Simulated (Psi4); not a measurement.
# CH2F2 (difluoromethane): BLYP/aug-cc-pVDZ

Aim: the energy change on altering one bond length of CH2F2 (difluoromethane) at BLYP/aug-cc-pVDZ, from 2 runs. 

Program for the calculation: Psi4 1.11.

**The experiment to reproduce.**

From NIST CCCBDB, for the gas: dipole moment 1.97 D.

How close the calculation comes is told below.

## Step 1: Starting point

CH2F2 has 5 atoms, charge 0, and is taken as a singlet. As SMILES, `FCF`. The shape is that of a PBE0-D4/def2-TZVP optimisation.

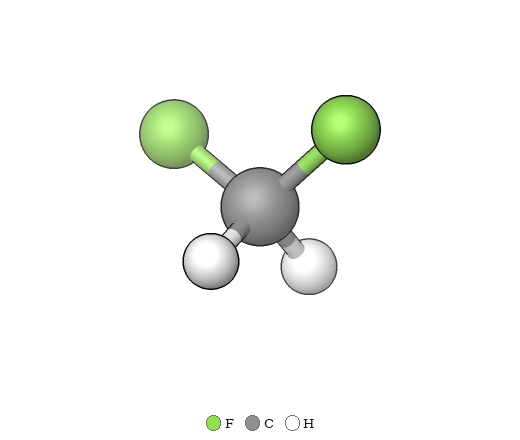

Viewed from a chosen angle; fluorine green, carbon grey, hydrogen white.

## Step 2: Energy and gradient at BLYP/aug-cc-pVDZ

Input file run.py:

```python
import psi4

psi4.set_memory('1600 MB')
psi4.set_num_threads(1)
psi4.set_output_file('ch2f2.out', False)

m = psi4.geometry("""
0 1
F     -2.02824305     0.36131564     1.31959575
C      0.01908623    -0.03193637    -0.15552446
F      2.06074634    -0.33863892     1.34775267
H     -0.26966392    -1.76292550    -1.24627438
H      0.31237173     1.63310132    -1.34378425
units au
symmetry c1
""")

psi4.set_options({
    'basis': 'aug-cc-pVDZ',
    'reference': 'rks',
    'puream': True,
    'e_convergence': 1e-09,
    'd_convergence': 1e-08,
    'scf_type': 'pk',
    'dft_radial_points': 99,
    'dft_spherical_points': 590,
})

result, w = psi4.gradient("blyp", molecule=m, return_wfn=True)
psi4.oeprop(w, "DIPOLE", "LOWDIN_CHARGES", "MULLIKEN_CHARGES")
print('gradient / Eh bohr^-1')
print(result.np.round(6))
print(f'energy = {w.energy():.10f} Eh')
```

Command:

```
$ python run.py
```

ch2f2.out:

```text
[...]
  Running in c1 symmetry.
[...]
  Nuclear repulsion =   77.468210557766199
[...]
  Multiplicity = 1
[...]
  Nalpha       = 13
  Nbeta        = 13
[...]
    Number of basis functions: 87
[...]
   @RKS iter   1:  -238.86936967576105   -2.04214e-01   5.66509e-03 DIIS/ADIIS
[...]
   @RKS iter  11:  -238.98091980360442   -1.13687e-12   1.15979e-09 DIIS
[...]
    Orbital Energies [Eh]
    ---------------------
    Doubly Occupied:
       1A    -24.333366     2A    -24.333353     3A    -10.085155
       4A     -1.161035     5A     -1.105028     6A     -0.642264
       7A     -0.494952     8A     -0.494650     9A     -0.493996
      10A     -0.367308    11A     -0.364358    12A     -0.350212
      13A     -0.297668
[...]
  @RKS Final Energy:  -238.98091980360442
   => Energetics <=
    Nuclear Repulsion Energy =             77.4682105577661986
    One-Electron Energy =                -484.4434478181178179
    Two-Electron Energy =                 195.0232264082428628
    DFT Exchange-Correlation Energy =     -27.0289089514956764
    Empirical Dispersion Energy =           0.0000000000000000
    VV10 Nonlocal Energy =                  0.0000000000000000
    Total Energy =                       -238.9809198036044222
[...]
  -Total Gradient:
     Atom            X                  Y                   Z
    ------   -----------------  -----------------  -----------------
       1        0.025203349248    -0.004806750750    -0.017080052320
       2       -0.000065880087     0.000614250333     0.023483521038
       3       -0.025134604231     0.003811521057    -0.017430076192
       4        0.001369342444     0.008194467735     0.005298024628
       5       -0.001372192289    -0.007813660006     0.005722088658
[...]
 Multipole Moments:
 ------------------------------------------------------------------------------------
     Multipole            Electronic (a.u.)      Nuclear  (a.u.)        Total (a.u.)
 ------------------------------------------------------------------------------------
 L = 1.  Multiply by 2.5417464519 to convert [e a0] to [Debye]
 Dipole X            :         -0.0037266            0.0050676            0.0013411
 Dipole Y            :          0.0550049           -0.0757344           -0.0207295
 Dipole Z            :          1.8983679           -2.6109082           -0.7125402
 Magnitude           :                                                    0.7128430
[...]
  Mulliken Charges: (a.u.)
   Center  Symbol    Alpha    Beta     Spin     Total
       1     F     4.65387  4.65387  0.00000 -0.30774
       2     C     2.27402  2.27402  0.00000  1.45196
       3     F     4.65388  4.65388  0.00000 -0.30776
       4     H     0.70917  0.70917  0.00000 -0.41834
       5     H     0.70906  0.70906  0.00000 -0.41812
   Total alpha = 13.00000, Total beta = 13.00000, Total charge =  0.00000
  Lowdin Charges: (a.u.)
   Center  Symbol    Alpha    Beta     Spin     Total
       1     F     4.45593  4.45593  0.00000  0.08815
[...]
```

Standard output:

```text
gradient / Eh bohr^-1
[[ 2.5203e-02 -4.8070e-03 -1.7080e-02]
 [-6.6000e-05  6.1400e-04  2.3484e-02]
 [-2.5135e-02  3.8120e-03 -1.7430e-02]
 [ 1.3690e-03  8.1940e-03  5.2980e-03]
 [-1.3720e-03 -7.8140e-03  5.7220e-03]]
energy = -238.9809198036 Eh
```

It took 28 s on 1 thread of AMD EPYC 7R43 (Zen 3), shared host; peak memory 1 GiB.

## Step 3: The distorted shape: a single-point energy at BLYP/aug-cc-pVDZ

Input file calc.inp:

```
memory 1.6 GB

molecule mol {
  0 1
  F     -1.259544    -0.866143     1.452876
  C     -0.176144    -1.074243     0.672276
  F      0.904256    -1.236543     1.467776
  H     -0.328944    -1.990243     0.095076
  H      0.165300     0.864200    -0.711100
  units angstrom
  symmetry c1
  no_reorient
  no_com
}

set {
  reference            rks
  puream               true
  e_convergence        1e-09
  d_convergence        1e-08
  scf_type             pk
  dft_radial_points    99
  dft_spherical_points 590
}

E, wfn = energy("blyp/aug-cc-pVDZ", return_wfn=True)
oeprop(wfn, "LOWDIN_CHARGES", "MULLIKEN_CHARGES", "QUADRUPOLE", title="BLYP")
print_variables()
```

Command:

```
$ psi4 -i calc.inp -o calc.out -n 1
```

calc.out:

```text
[...]
  Running in c1 symmetry.
[...]
  Nuclear repulsion =   74.049094938264716
[...]
  Multiplicity = 1
[...]
  Nalpha       = 13
  Nbeta        = 13
[...]
    Number of basis functions: 87
[...]
   @RKS iter   1:  -238.58561509498756   -9.88257e-02   6.93542e-03 DIIS/ADIIS
[...]
   @RKS iter  13:  -238.83170103555616   -4.10978e-11   4.05229e-09 DIIS
[...]
    Orbital Energies [Eh]
    ---------------------
    Doubly Occupied:
       1A    -24.376235     2A    -24.376219     3A    -10.138344
       4A     -1.194412     5A     -1.139671     6A     -0.649554
       7A     -0.527510     8A     -0.522940     9A     -0.467073
      10A     -0.401605    11A     -0.382694    12A     -0.379532
      13A     -0.239743
[...]
  @RKS Final Energy:  -238.83170103555616
   => Energetics <=
    Nuclear Repulsion Energy =             74.0490949382647159
    One-Electron Energy =                -476.9145516120522643
    Two-Electron Energy =                 190.8387154094199900
    DFT Exchange-Correlation Energy =     -26.8049597711886065
    Empirical Dispersion Energy =           0.0000000000000000
    VV10 Nonlocal Energy =                  0.0000000000000000
    Total Energy =                       -238.8317010355561649
[...]
 Multipole Moments:
 ------------------------------------------------------------------------------------
     Multipole            Electronic (a.u.)      Nuclear  (a.u.)        Total (a.u.)
 ------------------------------------------------------------------------------------
 L = 1.  Multiply by 2.5417464519 to convert [e a0] to [Debye]
 Dipole X            :          8.2507318           -8.3489990           -0.0982672
 Dipole Y            :         49.4892579          -50.0695693           -0.5803113
 Dipole Z            :        -56.2907742           56.1314800           -0.1592942
 Magnitude           :                                                    0.6097478
 L = 2.  Multiply by 1.3450342976 to convert [e a0^2] to [Debye ang]
 Quadrupole XX       :        -92.5763195           78.4165073          -14.1598122
 Quadrupole XY       :         -5.4498547            6.0279704            0.5781157
[...]
  Mulliken Charges: (a.u.)
   Center  Symbol    Alpha    Beta     Spin     Total
       1     F     4.62235  4.62235  0.00000 -0.24470
       2     C     2.56755  2.56755  0.00000  0.86490
       3     F     4.62236  4.62236  0.00000 -0.24471
       4     H     0.66965  0.66965  0.00000 -0.33930
       5     H     0.51809  0.51809  0.00000 -0.03619
   Total alpha = 13.00000, Total beta = 13.00000, Total charge = -0.00000
  Lowdin Charges: (a.u.)
   Center  Symbol    Alpha    Beta     Spin     Total
       1     F     4.45791  4.45791  0.00000  0.08417
[...]
```

It took 21 s on 1 thread of AMD EPYC 7R43 (Zen 3), shared host; peak memory 1 GiB.

## Step 4: What came out

Level: BLYP/aug-cc-pVDZ.

| quantity | value |
| --- | --- |
| first shape: total energy | -238.98092 Eh |
| first shape: dipole moment | 1.81 D |
| first shape: HOMO energy | -8.10 eV |
| first shape: LUMO energy | -0.52 eV |
| first shape: HOMO–LUMO gap | 7.58 eV |
| first shape: largest force on an atom | 1.585 eV/Å |
| distorted shape: total energy | -238.83170 Eh |
| distorted shape: dipole moment | 1.55 D |
| distorted shape: HOMO energy | -6.52 eV |
| distorted shape: LUMO energy | -4.41 eV |
| distorted shape: HOMO–LUMO gap | 2.11 eV |
| energy change with the C2–H5 bond stretched from 1.094 to 2.406 Å | 4.060 eV |

One bond (distorted shape) is far stretched, which a spin-restricted single reference describes badly; a broken-symmetry solution may lie lower. With the C2–H5 bond stretched from 1.094 to 2.406 Å the energy rises by 4.06 eV (392 kJ/mol). The first shape isn't relaxed at this level, so the change isn't measured from a minimum. A restricted reference can't describe the breaking bond well at this length. The largest force (first shape) is 1.59 eV/Å: the shape isn't a stationary point for this species at this level. Mulliken charges (first shape) run from -0.42 on H4 to +1.45 on C2; in a basis this large or diffuse they mean little. Experiment gives 1.97 D for the dipole moment (NIST CCCBDB), so the computed value is 0.16 D (8 %) too low. Mulliken charges (distorted shape) run from -0.34 on H4 to +0.86 on C2; in a basis this large or diffuse they mean little.
